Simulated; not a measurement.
**Where Bi_Sr puts its levels in the gap of SrO (Fm-3m)**

Aim: at which Fermi levels does Bi_Sr in SrO (Fm-3m) change its charge? The model is a cell of 54 host atoms with 1 Sr taken out and 1 Bi put in.

Method: place-levels on r2SCAN runs: charge-transition levels and formation energies with image-charge correction and potential alignment at the atomic sites; PAW set soft_1.

## Step 1: Starting point

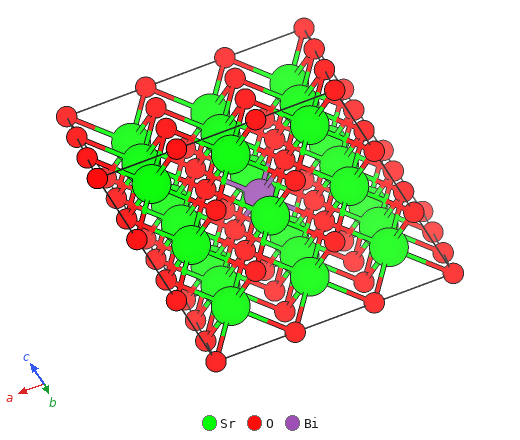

The starting structure, seen from a free direction (strontium green, oxygen red, bismuth purple). Bonds to atoms that aren't drawn are left out. Some periodic images of atoms are drawn too.

The cell holds 54 atoms: 26 Sr, 27 O and 1 Bi. Its edges and angles: a = 10.947 Å, b = 10.947 Å, c = 10.947 Å, α = 60.0°, β = 60.0°, γ = 60.0°. It derives from SrO (space group Fm-3m). Nearest the centre at fractional (0.500, 0.500, 0.500): Bi27 at 0.00 Å, O30 at 2.58 Å, O36 at 2.58 Å, O52 at 2.58 Å, O48 at 2.58 Å, O46 at 2.58 Å, O34 at 2.58 Å, Sr11 at 3.65 Å.

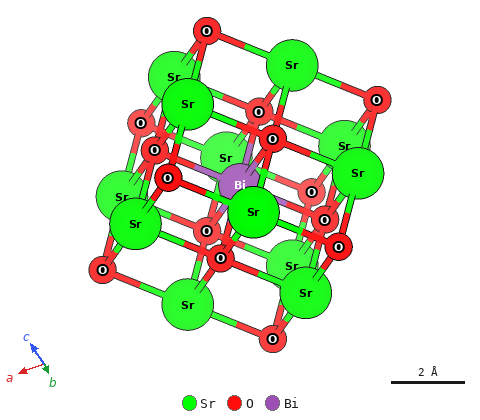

The atoms within 5 Å of the centre.

As a file:

```xyz
54
Lattice="0.0000 7.7404 7.7404 7.7404 0.0000 7.7404 7.7404 7.7404 0.0000" Properties=species:S:1:pos:R:3 pbc="T T T"
Sr    2.5801    2.5801    2.5801
O     0.0000    0.0000    0.0000
Sr    5.1603    5.1603    2.5801
O     2.5801    2.5801    0.0000
Sr    7.7404    7.7404    2.5801
O     5.1603    5.1603    0.0000
Sr    5.1603    2.5801    5.1603
O     2.5801    0.0000    2.5801
Sr    7.7404    5.1603    5.1603
O     5.1603    2.5801    2.5801
Sr   10.3205    7.7404    5.1603
O     7.7404    5.1603    2.5801
Sr    7.7404    2.5801    7.7404
O     5.1603    0.0000    5.1603
Sr   10.3205    5.1603    7.7404
O     7.7404    2.5801    5.1603
Sr   12.9007    7.7404    7.7404
O    10.3205    5.1603    5.1603
Sr    2.5801    5.1603    5.1603
O     0.0000    2.5801    2.5801
Sr    5.1603    7.7404    5.1603
O     2.5801    5.1603    2.5801
Sr    7.7404   10.3205    5.1603
O     5.1603    7.7404    2.5801
Sr    5.1603    5.1603    7.7404
O     2.5801    2.5801    5.1603
Bi    7.7404    7.7404    7.7404
O     5.1603    5.1603    5.1603
Sr   10.3205   10.3205    7.7404
O     7.7404    7.7404    5.1603
Sr    7.7404    5.1603   10.3205
O     5.1603    2.5801    7.7404
Sr   10.3205    7.7404   10.3205
O     7.7404    5.1603    7.7404
Sr   12.9007   10.3205   10.3205
O    10.3205    7.7404    7.7404
Sr    2.5801    7.7404    7.7404
O     0.0000    5.1603    5.1603
Sr    5.1603   10.3205    7.7404
O     2.5801    7.7404    5.1603
Sr    7.7404   12.9007    7.7404
O     5.1603   10.3205    5.1603
Sr    5.1603    7.7404   10.3205
O     2.5801    5.1603    7.7404
Sr    7.7404   10.3205   10.3205
O     5.1603    7.7404    7.7404
Sr   10.3205   12.9007   10.3205
O     7.7404   10.3205    7.7404
Sr    7.7404    7.7404   12.9007
O     5.1603    5.1603   10.3205
Sr   10.3205   10.3205   12.9007
O     7.7404    7.7404   10.3205
Sr   12.9007   12.9007   12.9007
O    10.3205   10.3205   10.3205
```

Screening for the image-charge correction: ε∞ = 3.86, ε0 = 21.43, computed on the host (DFPT, PBEsol, on the r2SCAN cell), and a cell off the functional's own equilibrium shifts the ionic part.

The cell's shortest repeat is 10.9 Å.

## Step 2: The runs of each charge state

Levels follow from differences of total energies between charge states, each relaxed by itself.

Random displacements of about 0.05 Å break the site symmetry at the start, so that the relaxation can reach a distorted minimum if there is one. Forces are taken at one point at (¼, ¼, ¼). The cell holds 1 electron more than the neutral one, with a uniform background that keeps it neutral on the whole.

The sampling was tested on the host first: at the k-points planned (1x1x1 shifted 0.25 0.25 0.25) its energy lies 0.003 eV an atom from the dense-mesh value, under the bound of 0.02 eV set for this test; that bounds the host's error, not the defect's.

One state's input; the others differ in charge, spin, start and seed, and in occupations where the table says so.

qm1.relax/input.yaml reads:

```yaml
crystal:
  lattice:
    - [0.0, 2.58013597, 2.58013597]
    - [2.58013597, 0.0, 2.58013597]
    - [2.58013597, 2.58013597, 0.0]
  atoms:
    - { symbol: Sr, position: [0.5, 0.5, 0.5] }
    - { symbol: O, position: [0.0, 0.0, 0.0] }
  supercell: [3, 3, 3]
  defects: [{ substitution: { at: 26, symbol: Bi } }]
total_charge: -1
basis:
  ecutwfc: 500
  xc_grid: 2
hamiltonian:
  xc: r2scan
  pseudopotentials: { kind: paw, paw: { folder: soft_1 } }
kpoints:
  mp_grid: { grid: [1, 1, 1], shift: [0.25, 0.25, 0.25] }
scf:
  occupations: { method: fixed }
  max_iter: 100
output:
  forces: true
  charged_corrections: { epsilon: 3.86, static_epsilon: 21.43 }
relax:
  f_tol: 0.02
  max_steps: 80
  random_displacement: { amplitude: 0.05, seed: 6955 }
checkpoint:
  write: "../qm1.relax.run"
  compress: false
  write_wavefunctions: true
  write_every: 100000
```

The run is started by

```sh
$ dft run input.yaml --threads 4 --pin off --max-ram 15073MiB --backend cpu --events-out ev --progress --plain --runs-dir out
```

Defect states can disperse in a cell of this size, so the energy is taken again at a 2×2×2 shifted mesh, on the relaxed structure.

The run of this state that the levels use, under r2SCAN:

qm1.point/input.yaml reads:

```yaml
crystal:
  checkpoint: "../qm1.relax.run"
  host: checkpoint
total_charge: -1
basis:
  ecutwfc: 500
  xc_grid: 2
hamiltonian:
  xc: r2scan
  pseudopotentials: { kind: paw, paw: { folder: soft_1 } }
kpoints:
  mp_grid: { grid: [2, 2, 2], shift: [0.5, 0.5, 0.5] }
scf:
  occupations: { method: fermi_dirac, width: 0.01 }
  max_iter: 100
output:
  forces: true
  eigenvalues: true
  charged_corrections:
    epsilon: 3.86
    static_epsilon: 21.43
    defect_position: [0.5, 0.5, 0.5]
  eigenstates: { localisation: true }
  populations: true
  band_densities: [{ bands: [v1, v1] }, { bands: [c1, c1] }]
  write_density: true
  write_potential: true
  volumetric_format: npy
checkpoint:
  read: "../qm1.relax.run"
  write: "../qm1.point.run"
  compress: false
  write_wavefunctions: false
  write_every: 100000
```

Relaxations under r2SCAN at one point at (¼, ¼, ¼); times on 4 threads of Intel Xeon Platinum 8259CL at 2.50GHz (Skylake/Cascade Lake), shared host:

```csv
charge,moment (μB),occupations,outcome,steps,largest displacement against the far atoms (Å),time
−1,0,fixed,converged,14,0.53,6.1 min
0,1,fixed,converged,10,0.34,9.8 min
+1,0,fixed,converged,5,0.12,2.6 min
```

Single points under r2SCAN at a 2×2×2 shifted mesh; times on 4 threads of Intel Xeon Platinum 8259CL at 2.50GHz (Skylake/Cascade Lake), shared host:

```csv
charge,moment (μB),occupations,outcome,time
−1,0,fermi-dirac,converged,2.5 min
0,1,fermi-dirac,converged,5.2 min
+1,0,fermi-dirac,converged,2.3 min
```

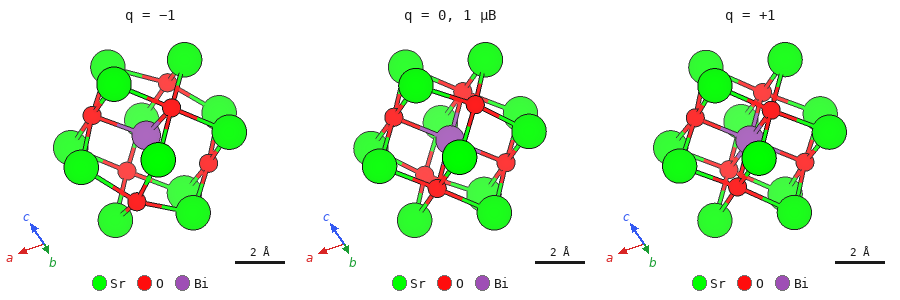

The structures near the centre after relaxation with r2SCAN, by charge.

Distances (Å) from Bi27 to the nearest atoms after relaxation with r2SCAN:

```csv
charge,moment (μB),1.,2.,3.,4.,5.,6.
−1,0,O 2.38,O 2.40,O 2.83,O 2.88,O 3.10,O 3.14
0,1,O 2.51,O 2.51,O 2.52,O 2.52,O 2.91,O 2.92
+1,0,O 2.46,O 2.47,O 2.47,O 2.48,O 2.48,O 2.50
```

## Step 3: place-levels, r2SCAN

A charged cell interacts with its images and the background, and its potential has another zero than the host's. place-levels removes the first by a point-charge model, screened by the static dielectric constant since the ions have relaxed around the charge, and the second by comparing potentials at atoms far from the defect.

The host is a run of the defect-free crystal in the same cutoffs, grids and k-points, so that basis and sampling errors cancel in part in the differences. Its band edges come from a run of the primitive cell that searches the zone for them. Chemical potentials are energies per atom of Sr (fcc) and Bi (A7 rhombohedral), run with the same functional and cutoff.

levels.point.yaml reads:

```yaml
host:
  run: host.point.run
  levels_from: { run: edges.point.run }
states: [qm1.point.run, q0_M1.point.run, qp1.point.run]
geometry_from:
  qm1.point.run: qm1.relax.run
  q0_M1.point.run: q0_M1.relax.run
  qp1.point.run: qp1.relax.run
chemical_potentials:
  Sr:
    energy: -3555.131429
    dataset: "<sha256 of the dataset>"
  Bi:
    energy: -12413.333252
    dataset: "<sha256 of the dataset>"
epsilon: 3.86
static_epsilon: 21.43
vertical:
  - { from: qm1.point.run, to: qm1.point_neutral.run }
  - { from: qp1.point.run, to: qp1.point_neutral.run }
```

The run is started by

```sh
$ dft place-levels levels.point.yaml -- --threads 4 --pin off --max-ram 15073MiB
```

Numbers of over 12 decimals in the logs are rounded to 6 here.

What it wrote:

```text
[... repeated set-up lines and file paths are left out, and long positions are rounded to six places ...]
(+1/0) 3.400 eV above the valence edge, 0.399 eV under the conduction edge; not on the lower envelope
(0/-1) 3.348 eV above the valence edge, 0.451 eV under the conduction edge; not on the lower envelope
(+1/-1) 3.374 eV above the valence edge, 0.425 eV under the conduction edge: charges between them are lowest nowhere
formation energy of charge +1: +2.105 eV with the Fermi level at the valence edge
formation energy of charge 0: +5.504 eV with the Fermi level at the valence edge
formation energy of charge -1: +8.852 eV with the Fermi level at the valence edge
vertical -1 to 0: no energy, since no alignment is typed
  the change from vertical[0].from (qm1.point.run) to vertical[0].to (qm1.point_neutral.run): by its potential at epsilon 3.86 it stands at 0.506 0.497 0.552, with an rms radius of about 2.5 Å (1.4 1.4 1.4 Å across the planes of the cell's vectors); [...]
vertical +1 to 0: no energy, since no alignment is typed
  the change from vertical[1].from (qp1.point.run) to vertical[1].to (qp1.point_neutral.run): by its potential at epsilon 3.86 it stands at 0.998 0.999 0.999, with an rms radius of about 6.1 Å (3.5 3.5 3.5 Å across the planes of the cell's vectors); [...]
  edges by r2scan of host.levels_from (edges.point.run), its mesh sampled to repeats of 32.84 Å (the valence edge +0.086 eV and the conduction edge -0.223 eV from those of the host's own run), gap 3.799 eV; the host is sampled to repeats of 21.89 Å
  the defect's cells are sampled to repeats of 21.89 Å, like sampling
  charge +1: -120294.5602 eV with its correction of +0.236 eV, at epsilon 21.43, aligned at sites: +0.1364 eV, mean over 21 atomic sites at or beyond 5.47 Å from the defect at [0.5000, 0.5000, 0.5000], with +0.000000 for the charge's moments and without [...]
  charge 0: +0.000 eV for its dipole among its images, +0.000 omitted
  charge -1: -120272.7806 eV with its correction of +0.001 eV, at epsilon 21.43, aligned at sites: +0.0985 eV, mean over 21 atomic sites at or beyond 5.47 Å from the defect at [0.5000, 0.5000, 0.5000], with -0.000000 for the charge's moments and without [...]
  of states[2] (qp1.point.run): it parts from the run at its places by a charge that spreads by about 3.5 Å along one vector (1.5 Å or more is wide), by its potential at epsilon 3.86, taken for that of held ions (one typed too small widens it), where the cell [...]
  of states[1] (q0_M1.point.run): its alignment with the host at atomic sites is doubtful: the cell is too small to show whether the defect's potential has decayed: take a larger one; stability_check_not_made
  of states[0] (qm1.point.run): its alignment with the host at atomic sites is doubtful: the cell is too small to show whether the defect's potential has decayed: take a larger one; [...]
  of vertical[0].to (qm1.point_neutral.run): stability_check_not_made
  of vertical[1].from (qp1.point.run): it parts from the run at its places by a charge that spreads by about 3.5 Å along one vector (1.5 Å or more is wide), by its potential at epsilon 3.86, taken for that of held ions (one typed too small widens it), where [...]
  vertical[1].to (qp1.point_neutral.run): levels filled in part (TS 0.005 eV): its energy is of no whole electron's
  of vertical[1].to (qp1.point_neutral.run): its moments are held at its close (magnetization.spin_locking), by a field of 0.097 eV a Bohr magneton, and its energy and levels are of the state that this holds: a run that lets them go can end lower; [...]
```

Wall time 0.57 s (4 threads of Intel Xeon Platinum 8259CL at 2.50GHz (Skylake/Cascade Lake), shared host).

Levels between the charges placed, in eV above the valence top:

```csv
,gap (eV),(+1/0),(0/−1)
r2SCAN,3.80,3.40,3.35
```

Corrections by state:

```csv
charge,moment (μB),image terms and alignment (eV),band filling (eV),ε used,"over the lowest of its charge, as the program ranks them, band filling apart (eV)"
+1,0.0,0.236,-,21.43,0.000
0,1.0,0.000,-,-,0.000
−1,0.0,0.001,-,21.43,0.000
```

The charged structures listed were also run neutral, and place-levels reads from each pair, by the potential or the spins, how wide the charge is by which they differ; that can be the carrier of either run.

```csv
charge,rms radius (Å),spread where it is widest against the cell (Å),wide from (Å),reading
+1,6.1,3.53,1.55,wide
−1,2.5,1.44,1.55,narrow
```

The neutral runs of these pairs need not share the spin of the lowest neutral state, and very wide values only mean spread over the cell.

From the program's caveats on the states, each cut to its opening words:

- charge +1: it parts from the run at its places by a charge that spreads by about 3.5 Å along one vector (1.5 Å or more is wide), by its potential at epsilon 3.86, taken [...]
- charge +1, 0 (1 μB), −1: its alignment with the host at atomic sites is doubtful: the cell is too small to show whether the defect's potential has decayed: take a larger one
- charge 0 (1 μB): flagged: stability check not made
- charge −1: the far atoms show a dipole or second moment of the defect's charge, for which the correction takes or leaves out 0.08 eV: further moments aren't read, and the [...]

The host's formation energy from the elements is -2.976 eV per atom; it sets how far the chemical potentials can move.

Limit set by the element alone; other compounds of these elements are not counted. Chemical potentials from the elements' reference states: O 0.00 eV, Sr -5.95 eV, Bi 0.00 eV. Formation energy by charge state (O-rich; gap 3.80 eV):

```csv
charge,at valence top (eV),at conduction bottom (eV),correction included (eV)
+1,-3.85,-0.05,0.24
0,-0.45,-0.45,0.00
−1,2.90,-0.90,0.00
```

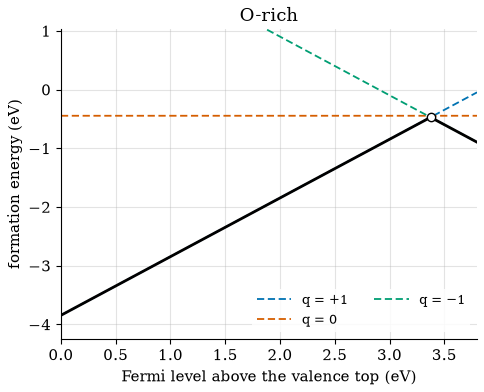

Formation energy against Fermi level; the thick line follows the lowest charge state and circles mark the transition levels.

Limit set by the element alone; other compounds of these elements are not counted. Chemical potentials from the elements' reference states: Sr 0.00 eV, O -5.95 eV, Bi 0.00 eV. Formation energies (Sr-rich), with the Fermi level at the valence top and at the conduction bottom (gap 3.80 eV):

```csv
charge,at valence top (eV),at conduction bottom (eV),correction included (eV)
+1,2.10,5.90,0.24
0,5.50,5.50,0.00
−1,8.85,5.05,0.00
```

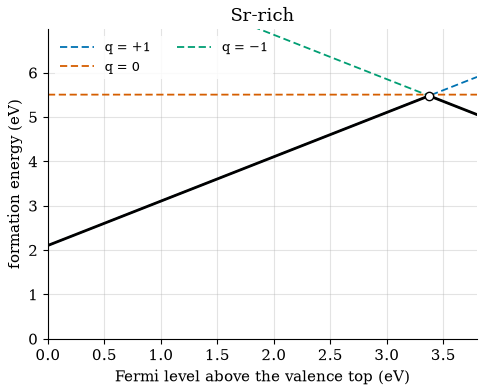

Formation energy against Fermi level; the thick line follows the lowest charge state and circles mark the transition levels.

The charge transition levels (eV, zero at the valence-band top of the host):

```csv
,conduction bottom,valence top
Bi_Sr,3.80,0.00
```

```csv
,level,energy (eV)
Bi_Sr,(+1/−1),3.37
```

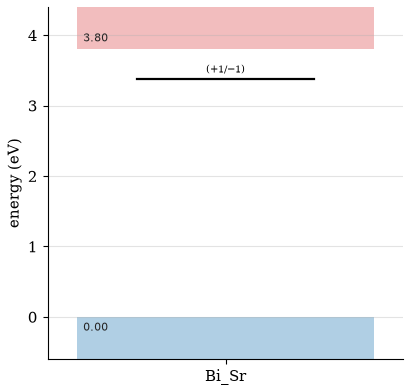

Charge transition levels. Shaded: valence and conduction bands.

## Step 4: Effect of the sampling

The relaxations' own energies give the levels at their sampling, for comparison.

levels.relax_mesh.yaml reads:

```yaml
host:
  run: host.relax.run
  levels_from: { run: edges.relax.run }
states: [qm1.relax.run, q0_M1.relax.run, qp1.relax.run]
chemical_potentials:
  Sr:
    energy: -3555.131429
    dataset: "<sha256 of the dataset>"
  Bi:
    energy: -12413.333252
    dataset: "<sha256 of the dataset>"
```

The run is started by

```sh
$ dft place-levels levels.relax_mesh.yaml -- --threads 4 --pin off --max-ram 15073MiB
```

What it wrote:

```text
[...]
formation energy of charge +1: +2.058 eV with the Fermi level at the valence edge
formation energy of charge 0: +5.472 eV with the Fermi level at the valence edge
formation energy of charge -1: +8.808 eV with the Fermi level at the valence edge
  edges by r2scan of host.levels_from (edges.relax.run), its mesh sampled to repeats of 32.84 Å (the valence edge +0.075 eV and the conduction edge -0.477 eV from those of the host's own run), gap 3.799 eV; the host is sampled to repeats of 10.95 Å
[... the lines on each state left out ...]
```

Wall time 0.2 s (4 threads).

Levels between neighbouring charges, in eV above the valence top:

```csv
,gap (eV),(+1/0),(0/−1)
"one point at (¼, ¼, ¼)",3.80,3.41,3.34
a 2×2×2 shifted mesh,3.80,3.40,3.35
```

Going from one point at (¼, ¼, ¼) to a 2×2×2 shifted mesh moves the levels that carry no band-filling term by up to 0.02 eV and formation energies against the elements by up to 0.05 eV.

## Step 5: Summary of results

- gap of the host: 3.80 eV (r2SCAN)
- level (plus 1/0): 3.40 eV above the valence top, not a change between lowest states
- level (0/minus 1): 3.35 eV above the valence top, not a change between lowest states
- level (plus 1/minus 1): 3.37 eV above the valence top
- lowest of the charges placed, just above the valence top (0.02 eV): +1
- lowest of the charges placed, just below the conduction bottom (0.02 eV): −1
- lowest formation energy at mid-gap of the charges run, O-rich: -1.95 eV
- lowest formation energy at mid-gap of the charges run, Sr-rich: 4.00 eV

What this shows: Of the charges placed (−1, 0 and +1), the lowest changes at 3.37 eV (+1/−1) above the valence top, in a gap of 3.80 eV. (+1/−1) passes over charge 0, which lies 0.03 eV above the two there; a lower structure or spin state of it, if missed, would change that. Charges above +1 and below −1 were not placed, so these runs say nothing of levels that involve them. States placed: +1 at 0 μB; 0 at 1 μB; −1 at 0 μB. Other spin states or structures, where not listed, weren't placed. Bi is taken at its element; compounds, which aren't counted here, bound the chemical potentials and would shift these formation energies. The lowest formation energy (O-rich) is negative across the gap, so the defect would form by itself: these chemical potentials lie beyond what competing compounds allow, or the host is unstable against it. Going from one point at (¼, ¼, ¼) to a 2×2×2 shifted mesh moves the levels that carry no band-filling term by up to 0.02 eV and formation energies against the elements by up to 0.05 eV. The program doubts the alignment of potentials for at least one state, a sign that the cell is small. What this leaves open: r2SCAN makes the gap too small and tends to spread out bound carriers; where a gas molecule sets a chemical potential or the host's formation energy, its binding is uncorrected; spin–orbit coupling, which can matter with heavy atoms, is left out.

[Logs are printed without paths, hosts, clocks, repeated set-up lines and the standing remarks that a program may print on its own settings, such as how far it seeks lower states.]

[Hosts, paths, dates, database ids (printed as entryN), source tags and the programs' standing remarks are cut or masked in the printed files.]

[Where a table of states has a column of steps, it counts the stored structures, which are thinned; the runs took as many ionic steps or more.]

[A defect's name tells the site on which it was built; relaxed atoms can leave that site.]

[For some hosts the program warned that the k-mesh of the response run may be too coarse for force constants and the static dielectric constant; such warnings are not shown here.]
